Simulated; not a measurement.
# GaN (F-43m): O_i (void), q = 0

How does the lattice of GaN (F-43m) respond to O_i (void) at charge 0, and which states lie at the filling edge? The model is a cell of 54 host atoms with 1 O put in.

Main program and level: unnamed code; plane-wave PAW DFT, r2SCAN; relaxation and single points of a defect supercell.

### 1. Set-up

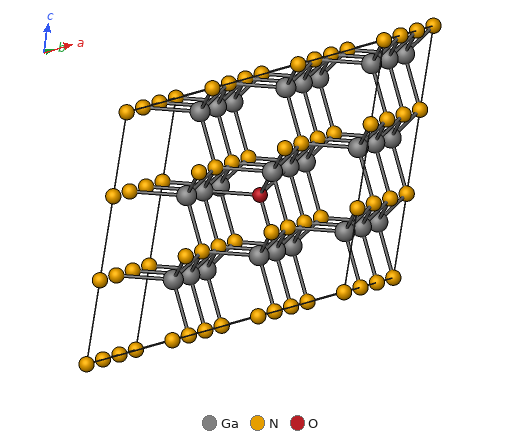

Start, viewed slightly off an axis; gallium grey, nitrogen orange, oxygen red. Bonds to atoms that aren't drawn are left out. Some periodic images of atoms are drawn too.

The cell holds 55 atoms: 27 Ga, 27 N and 1 O. Cell: a = 9.542 Å, b = 9.542 Å, c = 9.542 Å, α = 60.0°, β = 60.0°, γ = 60.0°. It derives from GaN (space group F-43m). Nearest the centre at fractional (0.250, 0.250, 0.917): O55 at 0.00 Å, Ga25 at 1.95 Å, Ga7 at 1.95 Å, Ga19 at 1.95 Å, Ga29 at 1.95 Å, N20 at 2.25 Å, N8 at 2.25 Å, N2 at 2.25 Å.

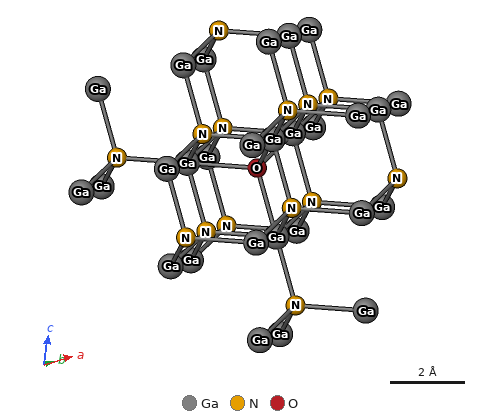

The atoms within 5 Å of the centre.

Coordinates:

```xyz
55
Lattice="0.0000 6.7473 6.7473 6.7473 0.0000 6.7473 6.7473 6.7473 0.0000" Properties=species:S:1:pos:R:3 pbc="T T T"
Ga    0.0000    0.0000    0.0000
N     1.1245    1.1245    1.1245
Ga    2.2491    2.2491    0.0000
N     3.3736    3.3736    1.1245
Ga    4.4982    4.4982    0.0000
N     5.6227    5.6227    1.1245
Ga    2.2491    0.0000    2.2491
N     3.3736    1.1245    3.3736
Ga    4.4982    2.2491    2.2491
N     5.6227    3.3736    3.3736
Ga    6.7473    4.4982    2.2491
N     7.8718    5.6227    3.3736
Ga    4.4982    0.0000    4.4982
N     5.6227    1.1245    5.6227
Ga    6.7473    2.2491    4.4982
N     7.8718    3.3736    5.6227
Ga    8.9964    4.4982    4.4982
N    10.1209    5.6227    5.6227
Ga    0.0000    2.2491    2.2491
N     1.1245    3.3736    3.3736
Ga    2.2491    4.4982    2.2491
N     3.3736    5.6227    3.3736
Ga    4.4982    6.7473    2.2491
N     5.6227    7.8718    3.3736
Ga    2.2491    2.2491    4.4982
N     3.3736    3.3736    5.6227
Ga    4.4982    4.4982    4.4982
N     5.6227    5.6227    5.6227
Ga    6.7473    6.7473    4.4982
N     7.8718    7.8718    5.6227
Ga    4.4982    2.2491    6.7473
N     5.6227    3.3736    7.8718
Ga    6.7473    4.4982    6.7473
N     7.8718    5.6227    7.8718
Ga    8.9964    6.7473    6.7473
N    10.1209    7.8718    7.8718
Ga    0.0000    4.4982    4.4982
N     1.1245    5.6227    5.6227
Ga    2.2491    6.7473    4.4982
N     3.3736    7.8718    5.6227
Ga    4.4982    8.9964    4.4982
N     5.6227   10.1209    5.6227
Ga    2.2491    4.4982    6.7473
N     3.3736    5.6227    7.8718
Ga    4.4982    6.7473    6.7473
N     5.6227    7.8718    7.8718
Ga    6.7473    8.9964    6.7473
N     7.8718   10.1209    7.8718
Ga    4.4982    4.4982    8.9964
N     5.6227    5.6227   10.1209
Ga    6.7473    6.7473    8.9964
N     7.8718    7.8718   10.1209
Ga    8.9964    8.9964    8.9964
N    10.1209   10.1209   10.1209
O     7.8718    7.8718    3.3736
```

Known beforehand: the electronic dielectric constant, 6.00, and the static one, 10.56, computed on the host (DFPT, PBEsol, on the r2SCAN cell), and a cell off the functional's own equilibrium shifts the ionic part.

The cell's shortest repeat is 9.5 Å.

### 2. Geometry, r2SCAN

Random displacements of about 0.05 Å break the site symmetry at the start, so that the relaxation can reach a distorted minimum if there is one. Forces are taken on a 2×2×2 shifted mesh.

q0.relax/input.yaml

```yaml
crystal:
  lattice:
    - [0.0, 6.74729083, 6.74729083]
    - [6.74729083, 0.0, 6.74729083]
    - [6.74729083, 6.74729083, 0.0]
  atoms:
    - { symbol: Ga, position: [0.0, 0.0, 0.0] }
    - { symbol: "N", position: [0.08333333, 0.08333333, 0.08333333] }
    - { symbol: Ga, position: [0.0, 0.0, 0.33333333] }
    - { symbol: "N", position: [0.08333333, 0.08333333, 0.41666667] }
    - { symbol: Ga, position: [0.0, 0.0, 0.66666667] }
    - { symbol: "N", position: [0.08333333, 0.08333333, 0.75] }
    - { symbol: Ga, position: [0.0, 0.33333333, 0.0] }
    - { symbol: "N", position: [0.08333333, 0.41666667, 0.08333333] }
    - { symbol: Ga, position: [0.0, 0.33333333, 0.33333333] }
    - { symbol: "N", position: [0.08333333, 0.41666667, 0.41666667] }
    - { symbol: Ga, position: [0.0, 0.33333333, 0.66666667] }
    - { symbol: "N", position: [0.08333333, 0.41666667, 0.75] }
    - { symbol: Ga, position: [0.0, 0.66666667, 0.0] }
    - { symbol: "N", position: [0.08333333, 0.75, 0.08333333] }
    - { symbol: Ga, position: [0.0, 0.66666667, 0.33333333] }
    - { symbol: "N", position: [0.08333333, 0.75, 0.41666667] }
    - { symbol: Ga, position: [0.0, 0.66666667, 0.66666667] }
    - { symbol: "N", position: [0.08333333, 0.75, 0.75] }
    - { symbol: Ga, position: [0.33333333, 0.0, 0.0] }
    - { symbol: "N", position: [0.41666667, 0.08333333, 0.08333333] }
    - { symbol: Ga, position: [0.33333333, 0.0, 0.33333333] }
    - { symbol: "N", position: [0.41666667, 0.08333333, 0.41666667] }
    - { symbol: Ga, position: [0.33333333, 0.0, 0.66666667] }
    - { symbol: "N", position: [0.41666667, 0.08333333, 0.75] }
    - { symbol: Ga, position: [0.33333333, 0.33333333, 0.0] }
    - { symbol: "N", position: [0.41666667, 0.41666667, 0.08333333] }
    - { symbol: Ga, position: [0.33333333, 0.33333333, 0.33333333] }
    - { symbol: "N", position: [0.41666667, 0.41666667, 0.41666667] }
    - { symbol: Ga, position: [0.33333333, 0.33333333, 0.66666667] }
    - { symbol: "N", position: [0.41666667, 0.41666667, 0.75] }
    - { symbol: Ga, position: [0.33333333, 0.66666667, 0.0] }
    - { symbol: "N", position: [0.41666667, 0.75, 0.08333333] }
    - { symbol: Ga, position: [0.33333333, 0.66666667, 0.33333333] }
    - { symbol: "N", position: [0.41666667, 0.75, 0.41666667] }
    - { symbol: Ga, position: [0.33333333, 0.66666667, 0.66666667] }
    - { symbol: "N", position: [0.41666667, 0.75, 0.75] }
    - { symbol: Ga, position: [0.66666667, 0.0, 0.0] }
    - { symbol: "N", position: [0.75, 0.08333333, 0.08333333] }
    - { symbol: Ga, position: [0.66666667, 0.0, 0.33333333] }
    - { symbol: "N", position: [0.75, 0.08333333, 0.41666667] }
    - { symbol: Ga, position: [0.66666667, 0.0, 0.66666667] }
    - { symbol: "N", position: [0.75, 0.08333333, 0.75] }
    - { symbol: Ga, position: [0.66666667, 0.33333333, 0.0] }
    - { symbol: "N", position: [0.75, 0.41666667, 0.08333333] }
    - { symbol: Ga, position: [0.66666667, 0.33333333, 0.33333333] }
    - { symbol: "N", position: [0.75, 0.41666667, 0.41666667] }
    - { symbol: Ga, position: [0.66666667, 0.33333333, 0.66666667] }
    - { symbol: "N", position: [0.75, 0.41666667, 0.75] }
    - { symbol: Ga, position: [0.66666667, 0.66666667, 0.0] }
    - { symbol: "N", position: [0.75, 0.75, 0.08333333] }
    - { symbol: Ga, position: [0.66666667, 0.66666667, 0.33333333] }
    - { symbol: "N", position: [0.75, 0.75, 0.41666667] }
    - { symbol: Ga, position: [0.66666667, 0.66666667, 0.66666667] }
    - { symbol: "N", position: [0.75, 0.75, 0.75] }
    - { symbol: O, position: [0.25, 0.25, 0.916667] }
  host:
    repeats: [3, 3, 3]
    atoms:
      - { symbol: Ga, position: [0.0, 0.0, 0.0] }
      - { symbol: "N", position: [0.25, 0.25, 0.25] }
basis:
  ecutwfc: 500
  xc_grid: 2
hamiltonian:
  xc: r2scan
  pseudopotentials: { kind: paw, paw: { folder: soft_1 } }
kpoints:
  mp_grid: { grid: [2, 2, 2], shift: [0.5, 0.5, 0.5] }
scf:
  occupations: { method: fixed }
  max_iter: 100
output:
  forces: true
  charged_corrections:
    epsilon: 6.0
    static_epsilon: 10.56
    defect_position: [0.25, 0.25, 0.916667]
relax:
  f_tol: 0.02
  max_steps: 80
  random_displacement: { amplitude: 0.05, seed: 8836 }
checkpoint:
  write: "../q0.relax.run"
  compress: false
  write_wavefunctions: true
  write_every: 100000
```

The run is started by

```sh
dft run input.yaml --threads 4 --pin off --max-ram 7536MiB --backend cpu --events-out ev --progress --plain --runs-dir out
```

Numbers of over 12 decimals in the logs are rounded to 6 here.

The log of the run:

```text
[... repeated set-up lines and file paths are left out, and long positions are rounded to six places ...]
Engine: dft, aarch64-unknown-linux-gnu
Pseudopotentials: kind: paw
Pseudopotential: Ga, paw, valence charge 13, recommended cutoff 500 eV (meta_gga), soft_1/Ga.paw
Pseudopotential: N, paw, valence charge 5, recommended cutoff 500 eV (meta_gga), soft_1/N.paw
Pseudopotential: O, paw, valence charge 6, recommended cutoff 500 eV (meta_gga), soft_1/O.paw
Functional definition: r2SCAN
  parameter k0 = 0.174
  parameter k1 = 0.065
  parameter a1 = 4.9479
  exchange = r2scan_x(k0 = k0, k1 = k1, a1 = a1)
  correlation = r2scan_c
Crystal: 55 atoms, lattice volume = 614.353 Å³
Basis set: ecut = 500 eV, 15593 PW (Γ), exchange–correlation on 144×144×144 points (8 copies of the dense FFT grid, shifted against one another)
Bands: 301, of which v1, the nominal top of the filled ones, is band 246 counted from 1 (245 counted from 0)
Symmetry: 1 space group operations
k-points: 4 of 8 (time reversal used)
Non-local potential: Ga, projectors of the file, l = 0: 2, l = 1: 2, l = 2: 3, l = 3: 1
Non-local potential: N, projectors of the file, l = 0: 2, l = 1: 2, l = 2: 1
Non-local potential: O, projectors of the file, l = 0: 2, l = 1: 2, l = 2: 1
PAW form: soft (Blöchl's): semilocal exchange-correlation on the pseudo side does not see the compensation charge
PAW frozen core: Ga, regenerated for the run's functional (the file was generated under x = pbe(κ = 0.804, μ = 0.219515), c = pbe(β = 0.066725))
PAW frozen core: N, regenerated for the run's functional (the file was generated under x = pbe(κ = 0.804, μ = 0.219515), c = pbe(β = 0.066725))
PAW frozen core: O, regenerated for the run's functional (the file was generated under x = pbe(κ = 0.804, μ = 0.219515), c = pbe(β = 0.066725))
PAW one-centre angular grid: Ga, 590 points (default); XC on 160 Gauss nodes
PAW one-centre angular grid: N, 302 points (default); XC on 160 Gauss nodes
PAW one-centre angular grid: O, 302 points (default); XC on 160 Gauss nodes
Initial density: superposition of atomic densities (chi_scale 0.1, normalization cell, long waves kept (reshape's long-wave potential 0.39 eV rms))
Initial wavefunctions: pseudopotential atomic-orbital guess
Functional: x = r2scan, c = r2scan; τ floored in thin density (d = 2e-4 eV/Å³)
SCF iter   1: F=—  HF=-113336.910984 eV  |F-HF|=—  |Δ(HF+E_count)|=         —  Δρ=1.23e-1  dr2=8.28e1  dr2_τ=8.10e0  ethr=3.10e-3  ⟨swp⟩=4.0  Hψ=3201  notcnv=0  defer=208
preconditioner: auto → Resta (q_TF=auto, 2.629 Å⁻¹)  ε∞=4.5  [insulator: Δε(μ)=0.024 eV  Ē_g=17.771 eV  n_scr=168 (ndim 8)  ℏωp=33.2 eV  f_vac=0.000  ε∞_Penn≈4.5]
SCF iter   2: F=—  HF=-113320.890519 eV  |F-HF|=—  |Δ(HF+E_count)|=    1.60e1  Δρ=6.01e-2  dr2=1.34e1  dr2_τ=1.92e0  ethr=3.10e-3  ⟨swp⟩=4.0  Hψ=2334  notcnv=0  defer=212
SCF iter   3: F=—  HF=-113321.907188 eV  |F-HF|=—  |Δ(HF+E_count)|=    1.02e0  Δρ=3.71e-2  dr2=7.30e0  dr2_τ=5.94e-1  ethr=2.72e-3  ⟨swp⟩=3.0  Hψ=2311  notcnv=0  defer=209
SCF iter   4: F=—  HF=-113321.510026 eV  |F-HF|=—  |Δ(HF+E_count)|=   3.97e-1  Δρ=2.48e-2  dr2=3.45e0  dr2_τ=3.41e-1  ethr=1.48e-3  ⟨swp⟩=3.0  Hψ=2308  notcnv=0  defer=212
SCF iter   5: F=—  HF=-113321.283910 eV  |F-HF|=—  |Δ(HF+E_count)|=   2.26e-1  Δρ=1.35e-2  dr2=1.16e0  dr2_τ=1.06e-1  ethr=7.02e-4  ⟨swp⟩=3.0  Hψ=1998  notcnv=0  defer=212
SCF iter   6: F=—  HF=-113321.182372 eV  |F-HF|=—  |Δ(HF+E_count)|=   1.02e-1  Δρ=6.44e-3  dr2=1.92e-1  dr2_τ=9.38e-3  ethr=2.37e-4  ⟨swp⟩=2.0  Hψ=1328  notcnv=0  defer=212
SCF iter   7: F=—  HF=-113321.211888 eV  |F-HF|=—  |Δ(HF+E_count)|=   2.95e-2  Δρ=1.22e-2  dr2=8.30e-1  dr2_τ=3.94e-2  ethr=3.90e-5  ⟨swp⟩=2.0  Hψ=1994  notcnv=0  defer=212  recentre
SCF iter   8: F=—  HF=-113321.224561 eV  |F-HF|=—  |Δ(HF+E_count)|=   1.27e-2  Δρ=9.25e-3  dr2=4.46e-1  dr2_τ=1.90e-2  ethr=3.90e-5  ⟨swp⟩=2.0  Hψ=1994  notcnv=0  defer=212
SCF iter   9: F=—  HF=-113321.205661 eV  |F-HF|=—  |Δ(HF+E_count)|=   1.89e-2  Δρ=7.21e-3  dr2=2.82e-1  dr2_τ=1.01e-2  ethr=3.90e-5  ⟨swp⟩=2.0  Hψ=1006  notcnv=0  defer=212
SCF iter  10: F=—  HF=-113321.203878 eV  |F-HF|=—  |Δ(HF+E_count)|=   1.78e-3  Δρ=1.09e-2  dr2=6.03e-1  dr2_τ=2.42e-2  ethr=3.90e-5  ⟨swp⟩=2.0  Hψ=1015  notcnv=0  defer=212
SCF iter  11: F=—  HF=-113321.194968 eV  |F-HF|=—  |Δ(HF+E_count)|=   8.91e-3  Δρ=4.26e-3  dr2=6.63e-2  dr2_τ=2.96e-3  ethr=3.90e-5  ⟨swp⟩=2.0  Hψ=1006  notcnv=0  defer=202
SCF iter  12: F=—  HF=-113321.194143 eV  |F-HF|=—  |Δ(HF+E_count)|=   8.26e-4  Δρ=1.97e-3  dr2=1.38e-2  dr2_τ=9.71e-4  ethr=1.35e-5  ⟨swp⟩=2.0  Hψ=1006  notcnv=0  defer=202
SCF iter  13: F=—  HF=-113321.194093 eV  |F-HF|=—  |Δ(HF+E_count)|=   4.93e-5  Δρ=2.08e-3  dr2=2.00e-2  dr2_τ=1.01e-3  ethr=2.80e-6  ⟨swp⟩=2.0  Hψ=1006  notcnv=0  defer=202
SCF iter  14: F=—  HF=-113321.193714 eV  |F-HF|=—  |Δ(HF+E_count)|=   3.79e-4  Δρ=1.26e-3  dr2=6.51e-3  dr2_τ=1.47e-4  ethr=2.80e-6  ⟨swp⟩=1.0  Hψ=1002  notcnv=0  defer=202
SCF iter  15: F=—  HF=-113321.193625 eV  |F-HF|=—  |Δ(HF+E_count)|=   8.89e-5  Δρ=1.39e-3  dr2=1.06e-2  dr2_τ=5.65e-4  ethr=1.32e-6  ⟨swp⟩=2.0  Hψ=2192  notcnv=0  defer=202
SCF iter  16: F=—  HF=-113321.193473 eV  |F-HF|=—  |Δ(HF+E_count)|=   1.52e-4  Δρ=5.89e-4  dr2=1.42e-3  dr2_τ=9.26e-5  ethr=1.32e-6  ⟨swp⟩=1.0  Hψ=1002  notcnv=0  defer=202
[...]
relax step  19: F+E_penalty+E_count = -113325.91937108 eV  Δ(F+E_penalty+E_count) = -9.018e-4 eV  max|allowed force component| = 1.237e-2 eV/Å  Δτ_max = 0.0147 Å  (5 SCF iters, dr2 threshold 1.49e-6 eV, accepted)
relax step  20: F+E_penalty+E_count = -113325.91937120 eV  Δ(F+E_penalty+E_count) = -1.243e-7 eV  max|allowed force component| = 1.227e-2 eV/Å  Δτ_max = 0.0000 Å  (3 SCF iters, accepted)
relax step  21: F+E_penalty+E_count = -113325.91949473 eV  Δ(F+E_penalty+E_count) = -1.235e-4 eV  max|allowed force component| = 3.737e-2 eV/Å  Δτ_max = 0.0066 Å  (5 SCF iters, accepted)
relax step  22: F+E_penalty+E_count = -113325.92053636 eV  Δ(F+E_penalty+E_count) = -1.042e-3 eV  max|allowed force component| = 1.445e-1 eV/Å  Δτ_max = 0.0452 Å  (6 SCF iters, dr2 threshold 1.37e-6 eV, accepted)
relax step  23: F+E_penalty+E_count = -113325.93651951 eV  Δ(F+E_penalty+E_count) = -1.598e-2 eV  max|allowed force component| = 2.870e-1 eV/Å  Δτ_max = 0.1891 Å  (6 SCF iters, dr2 threshold 2.09e-5 eV, accepted)
relax step  24: F+E_penalty+E_count = -113325.93978309 eV  Δ(F+E_penalty+E_count) = -3.264e-3 eV  max|allowed force component| = 2.995e-1 eV/Å  Δτ_max = 0.0244 Å  (4 SCF iters, dr2 threshold 8.23e-5 eV, accepted)
relax step  25: F+E_penalty+E_count = -113325.95156058 eV  Δ(F+E_penalty+E_count) = -1.178e-2 eV  max|allowed force component| = 2.782e-1 eV/Å  Δτ_max = 0.2000 Å  (6 SCF iters, dr2 threshold 8.97e-5 eV, accepted)
relax step  26: F+E_penalty+E_count = -113325.95475144 eV  Δ(F+E_penalty+E_count) = -3.191e-3 eV  max|allowed force component| = 4.221e-2 eV/Å  Δτ_max = 0.0208 Å  (5 SCF iters, dr2 threshold 6.68e-5 eV, accepted)
relax step  27: F+E_penalty+E_count = -113325.95475322 eV  Δ(F+E_penalty+E_count) = -1.783e-6 eV  max|allowed force component| = 4.184e-2 eV/Å  Δτ_max = 0.0000 Å  (4 SCF iters, accepted)
[...]
relax step  28: F+E_penalty+E_count = -113325.95509655 eV  Δ(F+E_penalty+E_count) = -3.433e-4 eV  max|allowed force component| = 1.235e-2 eV/Å  Δτ_max = 0.0184 Å  (6 SCF iters, accepted)
NSCF: frozen V_eff on 4 k-points
the band table was solved once a step of the walk had ended and its energy, with any forces and stress, was formed, with the checks that follow a solve (5090 applications of the Hamiltonian). They found nothing against the state; [...]
iter 1 solved again at ethr=1.57e-11 eV; its pass at ethr=3.10e-3 eV (dr2=7.74e-8 eV) is discarded
SCF iter   1: F=—  HF=-113325.955097 eV  |F-HF|=—  |Δ(HF+E_count)|=         —  Δρ=3.97e-6  dr2=7.76e-8  dr2_τ=8.53e-9  ethr=1.57e-11  ⟨swp⟩=1.0  Hψ=3356  notcnv=0
SCF iter   2: F=-113325.955097 eV  HF=-113325.955097 eV  |F-HF|=4.21e-9  |Δ(HF+E_count)|=   2.37e-8  Δρ=1.43e-6  dr2=1.14e-8  dr2_τ=1.49e-9  ethr=1.57e-11  ⟨swp⟩=4.0  Hψ=3728  notcnv=0
SCF 29 converged in 2 iterations: F = -113325.955097 eV  dr2 = 1.14e-8
NSCF: frozen V_eff on 4 k-points
the band table was solved once a step of the walk had ended and its energy, with any forces and stress, was formed, with the checks that follow a solve (3584 applications of the Hamiltonian). They found nothing against the state; [...]
SCF converged after 2 iterations
Free energy (F): -113325.955097 eV
Harris-Foulkes:  -113325.955097 eV  (|F-HF|=4.21e-9)
Internal energy: -113325.955097 eV  (E = F + TS)
E sigma→0 (E₀):  -113325.955097 eV
Fermi energy:    9.761276 eV
--- Per-component energies (eV) ---
  E_band       = -353.180926
  E_kinetic    = 6678.964455
  E_local      = -38330.226757  (includes V_loc(G=0)·N_el)
  E_nonlocal   = -1377.199464
  E_hartree    = 24303.221400
  E_xc         = -3203.464780
  E_vxc        = -3889.165252  (∫ρ·V_xc dr)
  E_paw        = -57985.189043  (= ΣΔE_a)
  E_vpaw       = -12254.967001  (= ΣTr[D̂ρ^β])
  E_aug_tail   = 0.000796  (compensation charges beyond the density's cutoff)
  E_vtau       = 212.969226  (kinetic-family band-sum trace: ∫τ·v_τ [+ j·A + Jᵃ·Aᵃ] dr)
  E_ewald      = -43393.598749
  E_core_change = -18.462955  (= ΣΔE_core)
  E_smearing   = -0.000000  (= −TS)
  E_closure    = 0.000000  (closes the sum)
  Σ components = -113325.955097   (vs F -113325.955097, Δ=0.00e0)
--- Forces (eV/Å), atoms counted from 1 ---
  atom   1  Ga    -0.00039470     0.00008854    -0.00175194
  atom   2  N      0.00018496     0.00020791    -0.00074124
  [... 4 atoms left out ...]
  atom   7  Ga    -0.00331899     0.00164035     0.00219662
  atom   8  N      0.00199935     0.00096980    -0.00033899
  [... 3 atoms left out ...]
  atom  12  N     -0.00193754    -0.00447343    -0.00369443
  [... 6 atoms left out ...]
  atom  19  Ga     0.00083947    -0.00153807     0.00113856
  atom  20  N     -0.00018608     0.00013024    -0.00005976
  [... 4 atoms left out ...]
  atom  25  Ga    -0.00848889    -0.00743573     0.00901044
  [... 3 atoms left out ...]
  atom  29  Ga     0.01127205     0.01006362     0.00968305
  atom  30  N      0.00414770    -0.00650617    -0.01221560
  [... 24 atoms left out ...]
  atom  55  O     -0.00270360    -0.00136503    -0.00032797
  max |Σ_I F_I| component: 4.24e-3 eV/Å
--- Band table (eV) ---
  k-point 0: bands = ["-12.1800", "-7.1604", "-6.7188", "-6.5411", [... 293 left out ...] "19.0241", "19.2397", "19.3979", "20.0967"]
  k-point 1: bands = ["-12.1799", "-6.9842", "-6.8369", "-6.6795", [... 293 left out ...] "18.9464", "19.0257", "19.3977", "19.5280"]
  [... further k-points left out ...]
--- Relaxed structure (28 steps of the walk, 28 accepted, 0 SCFs on fresh bases) ---
  F+E_penalty+E_count = -113325.95509655 eV   max|allowed force component| = 1.235e-2 eV/Å
  atoms:
    - { symbol: Ga, position: [-0.000804, -0.001628, 0.001488] }
    - { symbol: N, position: [0.083427, 0.081972, 0.083850] }
    [... 4 atoms left out ...]
    - { symbol: Ga, position: [0.001992, 0.332395, -0.001123] }
    - { symbol: N, position: [0.079590, 0.415012, 0.090520] }
    [... 3 atoms left out ...]
    - { symbol: N, position: [0.065742, 0.411005, 0.750031] }
    [... 6 atoms left out ...]
    - { symbol: Ga, position: [0.332862, 0.001228, 5.118355909908279e-5] }
    - { symbol: N, position: [0.416279, 0.083678, 0.084479] }
    [... 4 atoms left out ...]
    - { symbol: Ga, position: [0.329867, 0.331739, 0.017422] }
    [... 3 atoms left out ...]
    - { symbol: Ga, position: [0.312313, 0.313588, 0.652076] }
    - { symbol: N, position: [0.441737, 0.437564, 0.771636] }
    [... 24 atoms left out ...]
    - { symbol: O, position: [0.304151, 0.401588, 0.783166] }
```

Run time: 41 min. Hardware: 4 threads of Arm Neoverse N1, shared host; peak memory 5.3 GiB.

[end of part 1 of 2]

[Logs are printed without paths, hosts, clocks, repeated set-up lines and the standing remarks that a program may print on its own settings, such as how far it seeks lower states.]

[Hosts, paths, dates, database ids (printed as entryN), source tags and the programs' standing remarks are cut or masked in the printed files.]

[A defect's name tells the site on which it was built; relaxed atoms can leave that site.]

[For some hosts the program warned that the k-mesh of the response run may be too coarse for force constants and the static dielectric constant; such warnings are not shown here.]
